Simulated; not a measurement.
# Hyperfine shifts in Li2MnO3 from spin-polarised DFT

Aim: the shifts that the unpaired electrons of Mn give to the NMR lines of 7Li and 17O in Li2MnO3 at 340 K.

What was measured: Weiss constant -34 K, 6Li shift 734 ppm at 323 K, 6Li shift 755 ppm at 323 K and 6Li shift 1461 ppm at 323 K, in “Optimizing the Ueff value for DFT+U calculation of paramagnetic solid-state NMR shifts by double Fermi-contact-shift verification” (2019; arXiv:1907.10276), quoting earlier work.

Program: an electronic-structure code. Level of theory: DFT, PBEsol+U, plane-wave PAW, default files (PAW set soft_2), collinear spin, scalar-relativistic. Results are calculated unless marked as measured.

## 1. Set-up

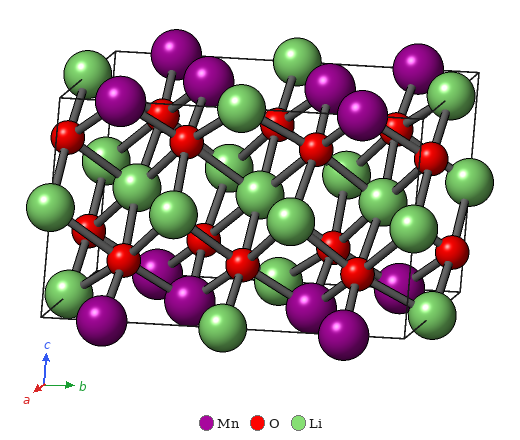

The starting structure, seen slightly off an axis (manganese purple, oxygen red, lithium green). This picture shows the conventional cell, with its axes. Some periodic images of atoms are drawn too.

As a file:

```cif
data_structure
_symmetry_space_group_name_H-M 'P 1'
_symmetry_Int_Tables_number 1
_cell_length_a 4.9126
_cell_length_b 4.9126
_cell_length_c 5.0117
_cell_angle_alpha 99.556
_cell_angle_beta 99.556
_cell_angle_gamma 119.946
_cell_volume 98.87
loop_
_atom_site_label
_atom_site_type_symbol
_atom_site_fract_x
_atom_site_fract_y
_atom_site_fract_z
_atom_site_occupancy
Mn1 Mn 0.16709 0.83291 0.00000 1
Mn2 Mn 0.83291 0.16709 0.00000 1
O3 O 0.57535 0.93203 0.22418 1
O4 O 0.06797 0.42465 0.77582 1
O5 O 0.42465 0.06797 0.77582 1
O6 O 0.93203 0.57535 0.22418 1
O7 O 0.78007 0.78007 0.77253 1
O8 O 0.21993 0.21993 0.22747 1
Li9 Li 0.66145 0.33855 0.50000 1
Li10 Li 0.33855 0.66145 0.50000 1
Li11 Li 0.00000 0.00000 0.50000 1
Li12 Li 0.50000 0.50000 0.00000 1
```

## 2. All moments parallel

With all Mn moments parallel, the spin density at each nucleus is that of the fully magnetised paramagnet. A Hubbard U holds the open shell closer to the ion than the plain functional does, which changes how much spin reaches the ligands.

input.yaml

```yaml
crystal:
  lattice:
    - [2.4583, -4.25325, 0.0]
    - [2.4583, 4.25325, 0.0]
    - [-1.6627116951, 0.0, 4.7278458846]
  atoms:
    - { symbol: Mn, position: [0.1670874961, 0.8329125039, 0.0], spin: 3.0 }
    - { symbol: Mn, position: [0.8329125039, 0.1670874961, 0.0], spin: 3.0 }
    - { symbol: O, position: [0.575352386, 0.9320316261, 0.2241777847] }
    - { symbol: O, position: [0.0679683739, 0.424647614, 0.7758222153] }
    - { symbol: O, position: [0.424647614, 0.0679683739, 0.7758222153] }
    - { symbol: O, position: [0.9320316261, 0.575352386, 0.2241777847] }
    - { symbol: O, position: [0.7800712073, 0.7800712073, 0.7725253311] }
    - { symbol: O, position: [0.2199287927, 0.2199287927, 0.2274746689] }
    - { symbol: Li, position: [0.6614475193, 0.3385524807, 0.5] }
    - { symbol: Li, position: [0.3385524807, 0.6614475193, 0.5] }
    - { symbol: Li, position: [0.0, 0.0, 0.5] }
    - { symbol: Li, position: [0.5, 0.5, 0.0] }
magnetization:
  spin_polarized: true
kpoints:
  mp_grid: { grid: [5, 5, 5] }
scf:
  lower_state_search: "off"
  occupations: { method: fermi_dirac, width: 0.02 }
hamiltonian:
  xc: pbesol
  hubbard: [{ species: Mn, l: d, u_eff: 3.9 }]
output:
  efg:
    contact_densities: true
    quadrupole_moments_barn: { Mn: 0.33, O: -0.02558, Li: -0.0401 }
  forces: false
  write_density: true
  write_potential: true
  elf: true
  volumetric_format: npy
```

The run is started by

```bash
> dft run input.yaml --threads 4 --pin off --max-ram 8192MiB --backend cpu --events-out ev --progress --plain --runs-dir out
```

Numbers of over 12 decimals in the logs are rounded to 6 here.

The program printed:

```text
[a pick of lines, long numbers rounded; other set-up, energy and force rows are left out]
Functional definition: PBEsol
Crystal: 12 atoms, lattice volume = 98.866 Å³
Basis set: ecut = 420 eV, 1953 PW (Γ)
Symmetry: 4 space group operations
Magnetic group: BNS 12.58 (UNI 65), of the structure as read, at distance tolerance 4.6e-5 Å
k-points: 39 of 125
Functional: x = pbesol(κ = 0.804, μ = 0.123457), c = pbesol(β = 0.046)
SCF iter   1: F=—  HF=-11923.157110 eV  |F-HF|=—  |Δ(HF+E_count)|=         —  Δρ=1.42e-1 (↑1.42e-1 ↓1.33e-1)  dr2=7.46e1  dr2_m=4.52e-1  M=5.763 μB ∫|m|=6.238 μB  β_m=0.30  ethr=3.10e-3  ⟨swp⟩=6.1  Hψ=15277  notcnv=0
preconditioner: auto → Kerker (q_TF=auto, 2.623 Å⁻¹)  [metal: Δε(μ)=0.009 eV  Ē_g=13.136 eV  σ=0.020 eV  W_gap=0.12  n_scr=26 (ndim 8)  ℏωp=27.4 eV  f_vac=0.000  D(μ)=5.80/eV (n_scr^D=62)]
SCF iter   2: F=—  HF=-11917.392437 eV  |F-HF|=—  |Δ(HF+E_count)|=    5.76e0  Δρ=6.29e-2 (↑3.84e-2 ↓6.29e-2)  dr2=4.75e0  dr2_m=8.66e-1  M=6.000 μB ∫|m|=6.928 μB  β_m=0.30  ethr=3.10e-3  ⟨swp⟩=3.4  Hψ=9363  notcnv=0  defer=599
preconditioner: auto → Resta (q_TF=auto, 2.623 Å⁻¹)  ε∞=4.9  [insulator: Δε(μ)=1.666 eV  Ē_g=13.894 eV  σ=0.020 eV  W_gap=1.00  n_scr=26 (ndim 8)  ℏωp=27.4 eV  f_vac=0.000  D(μ)=0.00/eV (n_scr^D=0)  ε∞_Penn≈4.9]
SCF iter   3: F=—  HF=-11917.571229 eV  |F-HF|=—  |Δ(HF+E_count)|=   1.79e-1  Δρ=3.07e-2 (↑3.07e-2 ↓2.63e-2)  dr2=5.64e-1  dr2_m=5.56e-1  M=6.000 μB ∫|m|=6.987 μB  β_m=0.38  ethr=3.10e-3  ⟨swp⟩=3.1  Hψ=8207  notcnv=0  defer=624
SCF iter   4: F=—  HF=-11918.168886 eV  |F-HF|=—  |Δ(HF+E_count)|=   5.98e-1  Δρ=2.18e-2 (↑1.45e-2 ↓2.18e-2)  dr2=4.16e-1  dr2_m=1.61e-1  M=6.000 μB ∫|m|=6.955 μB  β_m=0.54  ethr=7.23e-4  ⟨swp⟩=2.4  Hψ=5976  notcnv=0  defer=624
SCF iter   5: F=—  HF=-11918.576036 eV  |F-HF|=—  |Δ(HF+E_count)|=   4.07e-1  Δρ=5.00e-3 (↑5.00e-3 ↓2.90e-3)  dr2=5.31e-2  dr2_m=2.95e-3  M=6.000 μB ∫|m|=6.903 μB  β_m=0.75  ethr=5.34e-4  ⟨swp⟩=3.4  Hψ=8109  notcnv=0  defer=624
SCF iter   6: F=—  HF=-11918.576470 eV  |F-HF|=—  |Δ(HF+E_count)|=   4.33e-4  Δρ=1.65e-3 (↑1.65e-3 ↓1.35e-3)  dr2=4.36e-3  dr2_m=8.04e-4  M=6.000 μB ∫|m|=6.848 μB  β_m=0.76  ethr=6.80e-5  ⟨swp⟩=2.9  Hψ=5725  notcnv=0  defer=624
SCF iter   7: F=—  HF=-11918.576981 eV  |F-HF|=—  |Δ(HF+E_count)|=   5.12e-4  Δρ=1.03e-3 (↑8.35e-4 ↓1.03e-3)  dr2=2.04e-3  dr2_m=2.87e-4  M=6.000 μB ∫|m|=6.832 μB  β_m=0.82  ethr=5.58e-6  ⟨swp⟩=2.0  Hψ=6240  notcnv=0  defer=624
SCF iter   8: F=—  HF=-11918.577188 eV  |F-HF|=—  |Δ(HF+E_count)|=   2.07e-4  Δρ=4.79e-4 (↑4.62e-4 ↓4.79e-4)  dr2=3.71e-4  dr2_m=8.75e-5  M=6.000 μB ∫|m|=6.818 μB  β_m=0.75  ethr=2.61e-6  ⟨swp⟩=2.0  Hψ=6185  notcnv=0  defer=624
SCF iter   9: F=—  HF=-11918.577199 eV  |F-HF|=—  |Δ(HF+E_count)|=   1.00e-5  Δρ=2.99e-4 (↑2.99e-4 ↓1.25e-4)  dr2=3.25e-5  dr2_m=3.89e-5  M=6.000 μB ∫|m|=6.806 μB  β_m=0.88  ethr=4.76e-7  ⟨swp⟩=2.0  Hψ=7009  notcnv=0  defer=624
SCF iter  10: F=—  HF=-11918.577234 eV  |F-HF|=—  |Δ(HF+E_count)|=   3.53e-5  Δρ=1.75e-4 (↑1.75e-4 ↓3.80e-5)  dr2=4.16e-5  dr2_m=4.30e-6  M=6.000 μB ∫|m|=6.798 μB  β_m=0.94  ethr=4.17e-8  ⟨swp⟩=2.3  Hψ=5748  notcnv=0  defer=624
SCF iter  11: F=-11918.577232 eV  HF=-11918.577231 eV  |F-HF|=7.54e-8  |Δ(HF+E_count)|=   2.37e-6  Δρ=1.08e-5 (↑9.96e-6 ↓1.08e-5)  dr2=4.64e-8  dr2_m=8.43e-8  M=6.000 μB ∫|m|=6.796 μB  β_m=0.97  ethr=1.28e-10  ⟨swp⟩=9.5  Hψ=19861  notcnv=0
iter 12 met the thresholds in force, and the SCF goes on: an eigenvalue changes by 1.02 meV, over its tolerance of 0.50 meV (output.eigenvalues, Limitations)
SCF iter  12: F=-11918.577232 eV  HF=-11918.577232 eV  |F-HF|=5.60e-8  |Δ(HF+E_count)|=   1.34e-7  Δρ=7.06e-6 (↑7.06e-6 ↓2.25e-6)  dr2=7.57e-8  dr2_m=7.90e-9  M=6.000 μB ∫|m|=6.795 μB  β_m=0.98  ethr=5.94e-11  ⟨swp⟩=1.0  Hψ=10573  notcnv=0
SCF iter  13: F=-11918.577232 eV  HF=-11918.577232 eV  |F-HF|=3.64e-11  |Δ(HF+E_count)|=   1.77e-9  Δρ=3.07e-7 (↑2.93e-7 ↓3.07e-7)  dr2=4.45e-10  dr2_m=2.11e-11  M=6.000 μB ∫|m|=6.795 μB  ethr=5.94e-11  ⟨swp⟩=1.0  Hψ=10221  notcnv=0
SCF 1 converged in 13 iterations: F = -11918.577232 eV  dr2 = 4.45e-10
SCF converged after 13 iterations
an eigenvalue changed by more than its tolerance at an iteration that met the thresholds in force, so the SCF went on 1 time: the last check found none over its tolerance
Magnetization: 6.0000 μB (42.0000 up, 36.0000 down)
Absolute magnetization: 6.8224 μB (∫|ρ↑−ρ↓|, with the PAW one-centre terms)
Per-site moments (μB) at R_I (Å): [(2.671233, 0.784519), (2.671233, 0.784519), (-0.032986, 0.784519), (-0.032986, 0.784519), (-0.032986, 0.784519), (-0.032986, 0.784519), (-0.030347, 0.790357), (-0.030347, 0.790357), (0.000647664, 0.837688), (0.000647664, 0.837688), (0.000677825, 0.826505), (0.00533708, 0.844329)]
Free energy (F): -11918.577232 eV
Fermi energy:    8.510093 eV
--- PAW observables at the nuclei: V_zz in 10²¹ V/m², potentials from the cell's mean, atoms counted from 1 ---
  atom   1  Mn V_zz =    +0.467365   η = 0.2615   by run symmetry: allowed   C_q = +3.7293 MHz
            electrostatic potential = -3025.703087 V   contact ρ = 87598.249591 e/Å³   contact ρ_s (e/Å³): all electrons -1.970473, valence +4.876879
  atom   2  Mn V_zz =    +0.467365   η = 0.2615   by run symmetry: allowed   C_q = +3.7293 MHz
            electrostatic potential = -3025.703087 V   contact ρ = 87598.249591 e/Å³   contact ρ_s (e/Å³): all electrons -1.970473, valence +4.876879
  atom   3  O  V_zz =    -7.233147   η = 0.3289   by run symmetry: allowed   C_q = +4.4739 MHz
            electrostatic potential = -622.651424 V   contact ρ = 2143.458326 e/Å³   contact ρ_s (e/Å³): all electrons +0.059178, valence -0.003360
  atom   4  O  V_zz =    -7.233147   η = 0.3289   by run symmetry: allowed   C_q = +4.4739 MHz
            electrostatic potential = -622.651424 V   contact ρ = 2143.458326 e/Å³   contact ρ_s (e/Å³): all electrons +0.059178, valence -0.003360
  atom   5  O  V_zz =    -7.233147   η = 0.3289   by run symmetry: allowed   C_q = +4.4739 MHz
            electrostatic potential = -622.651424 V   contact ρ = 2143.458326 e/Å³   contact ρ_s (e/Å³): all electrons +0.059178, valence -0.003360
  atom   6  O  V_zz =    -7.233147   η = 0.3289   by run symmetry: allowed   C_q = +4.4739 MHz
            electrostatic potential = -622.651424 V   contact ρ = 2143.458326 e/Å³   contact ρ_s (e/Å³): all electrons +0.059178, valence -0.003360
  atom   7  O  V_zz =    -7.010243   η = 0.2963   by run symmetry: allowed   C_q = +4.3360 MHz
            electrostatic potential = -622.636352 V   contact ρ = 2143.238816 e/Å³   contact ρ_s (e/Å³): all electrons +0.038620, valence -0.017938
  atom   8  O  V_zz =    -7.010243   η = 0.2963   by run symmetry: allowed   C_q = +4.3360 MHz
            electrostatic potential = -622.636352 V   contact ρ = 2143.238816 e/Å³   contact ρ_s (e/Å³): all electrons +0.038620, valence -0.017938
  atom   9  Li V_zz =    +0.073085   η = 0.2326   by run symmetry: allowed   C_q = -0.0709 MHz
            electrostatic potential = -171.103884 V   contact ρ = 92.985863 e/Å³   contact ρ_s (e/Å³): all electrons +0.033596, valence +0.033080
  atom  10  Li V_zz =    +0.073085   η = 0.2326   by run symmetry: allowed   C_q = -0.0709 MHz
            electrostatic potential = -171.103884 V   contact ρ = 92.985863 e/Å³   contact ρ_s (e/Å³): all electrons +0.033596, valence +0.033080
  atom  11  Li V_zz =    -0.137137   η = 0.0412   by run symmetry: allowed   C_q = +0.1330 MHz
            electrostatic potential = -171.134645 V   contact ρ = 93.000087 e/Å³   contact ρ_s (e/Å³): all electrons +0.035428, valence +0.034895
  atom  12  Li V_zz =    -0.013647   η = 0.9420   by run symmetry: allowed   C_q = +0.0132 MHz
            electrostatic potential = -171.633949 V   contact ρ = 93.055497 e/Å³   contact ρ_s (e/Å³): all electrons +0.069526, valence +0.068965
--- Band table (eV; the first three rows and the last of 78) ---
  k-point 0 ↑: bands = ["-73.4882", "-73.4732", "-42.3436", "-42.3426", "-42.2932", "-42.2700", "-42.2651", "-42.2626", "-34.7518", "-34.7139", "-34.6993", "-34.2850", "-10.5640", "-9.0239", "-8.9587", "-8.9403", "-8.9110", "-8.9069", "1.0382", "1.5451", "1.5470", "2.0297", "2.0573", "2.0685", "2.9473", "2.9936", "3.8314", "3.9722", "4.2508", "4.2910", "4.7468", "5.5069", "5.5110", "5.6394", "6.2010", "6.2695", "6.3295", "6.7574", "6.8272", "7.0439", "7.2609", "7.2803", "9.9841", "10.0053", "10.5158", "10.5258", "15.0605", "16.3628", "18.6440", "19.0192", "19.0231", "19.1332", "21.0278", "21.2439"]
  k-point 1 ↑: bands = ["-73.4881", "-73.4732", "-42.3436", "-42.3426", "-42.2933", "-42.2700", "-42.2651", "-42.2626", "-34.7513", "-34.7137", "-34.6995", "-34.2852", "-10.5159", "-9.0882", "-8.9569", "-8.9568", "-8.9086", "-8.9076", "1.2106", "1.5431", "1.5544", "1.9149", "2.0490", "2.2059", "2.9607", "3.0143", "3.7500", "3.7808", "4.4788", "4.5166", "4.7223", "5.1314", "5.5626", "5.8598", "6.0340", "6.2480", "6.2543", "6.7835", "6.7997", "6.9207", "7.2390", "7.2584", "9.9905", "9.9945", "10.5262", "10.5414", "15.4133", "16.4989", "18.7473", "18.9262", "18.9527", "19.1702", "21.0619", "21.2471"]
  k-point 2 ↑: bands = ["-73.4880", "-73.4732", "-42.3436", "-42.3425", "-42.2934", "-42.2700", "-42.2650", "-42.2626", "-34.7505", "-34.7134", "-34.6997", "-34.2854", "-10.4264", "-9.2193", "-8.9618", "-8.9539", "-8.9112", "-8.9080", "1.5157", "1.5302", "1.5702", "1.9644", "2.0405", "2.1441", "2.9812", "3.0027", "3.8041", "3.8766", "4.3877", "4.5311", "4.7374", "5.2802", "5.5466", "5.6069", "5.7134", "6.2605", "6.2745", "6.6869", "6.7819", "6.8987", "7.2039", "7.2219", "9.9868", "9.9882", "10.5319", "10.5764", "16.1003", "16.6964", "18.6216", "18.9696", "18.9994", "19.1154", "21.0305", "21.2693"]
  k-point 38 ↓: bands = ["-70.0692", "-70.0614", "-39.0363", "-39.0035", "-38.9529", "-38.9402", "-38.9275", "-38.9258", "-34.7313", "-34.7198", "-34.7006", "-34.2737", "-9.9583", "-9.3572", "-9.1300", "-8.9989", "-8.9792", "-8.8932", "2.6919", "3.0164", "3.3742", "3.4968", "3.5808", "4.0756", "4.1497", "4.4304", "4.6217", "5.1043", "5.4093", "5.5580", "5.6299", "5.9987", "6.2125", "6.3761", "6.6930", "6.9182", "10.7037", "10.7944", "10.9706", "11.1520", "11.3593", "11.4507", "11.7996", "12.0174", "12.1882", "12.3537", "17.5457", "17.8444", "18.1897", "18.7124", "19.6264", "19.8666", "21.0383", "21.1170"]
Occupation matrices written to <dir>
```

Elapsed: 34 s, on 4 threads of Intel Xeon at 2.80GHz (Skylake/Cascade Lake), shared host; peak memory 0.78 GiB.

The cell holds 6.00 μB on 2 Mn, so S = 1.50. The contact field is B = (2μ₀/3) μB ρ_s, 7.769 T for 1 e/Å³, and A_iso = γB/(2πS) sums over all ions. The valence part leaves out the polarisation of the shells that the files keep in the core (H has none; for Li and Na most or all inner electrons count as valence):

```tsv
site	atom	atoms in cell	links to Mn	field (T)	valence part (T)	A_iso (MHz)
Li(1)	9	2	8 Mn through links of 91 to 95° (8) and 172° (4)	0.261	0.257	2.88
Li(2)	11	1	8 Mn through links of 91 to 95° (8) and 173° (4)	0.275	0.271	3.04
Li(3)	12	1	6 Mn through links of 91° (12)	0.540	0.536	5.96
O(1)	3	4	bonded to 2 Mn at 1.90 Å	0.460	-0.0261	-1.77
O(2)	7	2	bonded to 2 Mn at 1.92 Å	0.300	-0.139	-1.16
```

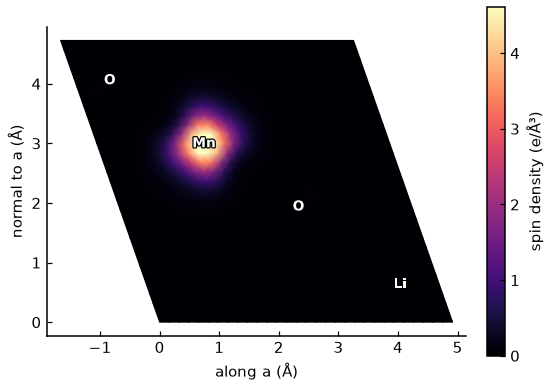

Spin density in the ac plane of the conventional cell at fractional y = 0.161, with atoms of Mn and O and Li within 0.2 Å of it. The map starts off the cell's origin, so that atoms lie inside it.

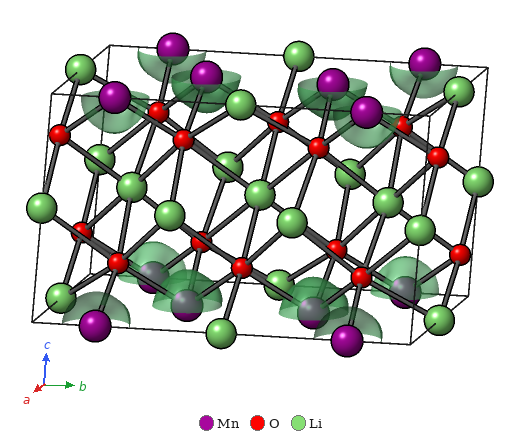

Surface of spin density = 0.42 e/Å³, which holds about 70 % of the integral of its size.

## 3. Spin flips

Above the ordering point the moments are not free: their couplings set the Weiss constant, which scales every shift. Reversing one ion measures these couplings, and shows at once how much of each shift that ion sends.

Edit input.yaml of step 2 so:

```diff
@@ -6,4 +6,4 @@
   atoms:
-    - { symbol: Mn, position: [0.1670874961, 0.8329125039, 0.0], spin: 3.0 }
-    - { symbol: Mn, position: [0.8329125039, 0.1670874961, 0.0], spin: 3.0 }
+    - { symbol: Mn, position: [0.1670874961, 0.8329125039, 0.0], spin: -2.7 }
+    - { symbol: Mn, position: [0.8329125039, 0.1670874961, 0.0], spin: 2.7 }
     - { symbol: O, position: [0.575352386, 0.9320316261, 0.2241777847] }
@@ -33,5 +33 @@
   forces: false
-  write_density: true
-  write_potential: true
-  elf: true
-  volumetric_format: npy
```

The program printed:

```text
[a pick of lines, long numbers rounded; other set-up, energy and force rows are left out]
[...]
atom   1  Mn V_zz =    +0.551734   η = 0.3614   by run symmetry: allowed   C_q = +4.4025 MHz
[...]
atom   2  Mn V_zz =    +0.551748   η = 0.3614   by run symmetry: allowed   C_q = +4.4026 MHz
[...]
atom   3  O  V_zz =    -6.893278   η = 0.3880   by run symmetry: allowed   C_q = +4.2636 MHz
[...]
atom   4  O  V_zz =    -6.893278   η = 0.3880   by run symmetry: allowed   C_q = +4.2636 MHz
[...]
atom   5  O  V_zz =    -6.893282   η = 0.3880   by run symmetry: allowed   C_q = +4.2636 MHz
[...]
atom   6  O  V_zz =    -6.893282   η = 0.3880   by run symmetry: allowed   C_q = +4.2636 MHz
[...]
atom   7  O  V_zz =    -6.726536   η = 0.3525   by run symmetry: allowed   C_q = +4.1605 MHz
[...]
atom   8  O  V_zz =    -6.726536   η = 0.3525   by run symmetry: allowed   C_q = +4.1605 MHz
[...]
atom   9  Li V_zz =    +0.071924   η = 0.2314   by run symmetry: allowed   C_q = -0.0697 MHz
[...]
atom  10  Li V_zz =    +0.071930   η = 0.2316   by run symmetry: allowed   C_q = -0.0697 MHz
[...]
atom  11  Li V_zz =    -0.135247   η = 0.0588   by run symmetry: allowed   C_q = +0.1311 MHz
[...]
atom  12  Li V_zz =    -0.013025   η = 0.9422   by run symmetry: allowed   C_q = +0.0126 MHz
[...]
Occupation matrices written to <dir>
```

Wall time 50 s (4 threads); peak memory 0.72 GiB.

The parallel state has -11918.5772 eV at zero smearing. Each flip reverses one ion with all its periodic images. It gives an energy and, by half the change of the contact field, the share of that set of ions in each shift at 340 K (ppm; atoms of one site can get unlike shares):

```tsv
atom reversed	energy (eV)	change (meV)	Li(1)	Li(2)	Li(3)	O(1)	O(2)
Mn1	-11918.5524	24.8	341 / 441	412	808	572 / 805	449
```

In mean-field theory Θ = ΔE (S + 1) / (6 S k_B): Θ = 80 K. Couplings between an ion and its own images are missing, but in this cell they lie beyond the nearest magnetic neighbours. The measured Θ = -34 K is used for the shifts.

## 4. Other levels of theory

Spin transfer to the ligands hangs on how far the functional delocalises the open shell, so other levels show how much the fields depend on it.

Contact fields (T) with all moments parallel; times on 4 threads of Intel Xeon at 2.80GHz (Skylake/Cascade Lake), shared host. B3LYP ran on a 4×4×3 mesh, against 5×5×5 for the first row. Each level takes the cutoff that its files ask for.

```tsv
level	moment (μB)	time	Li(1)	Li(2)	Li(3)	O(1)	O(2)
PBEsol +U Mn 3.9 eV	6.00	34 s	0.261	0.275	0.540	0.460	0.300
r2SCAN	6.00	57 s	0.255	0.262	0.523	1.38	1.27
r2SCAN +U Mn 2 eV	6.00	52 s	0.222	0.232	0.479	1.03	0.931
B3LYP	6.00	2 min	0.244	0.250	0.504	0.839	0.728
```

(Continued in part 2 of 2.)

[Logs are printed without paths, hosts, clocks, repeated set-up lines and the standing remarks that a program may print on its own settings, such as how far it seeks lower states.]

[Hosts, paths, dates, database ids (printed as entryN), source tags and the programs' standing remarks are cut or masked in the printed files.]
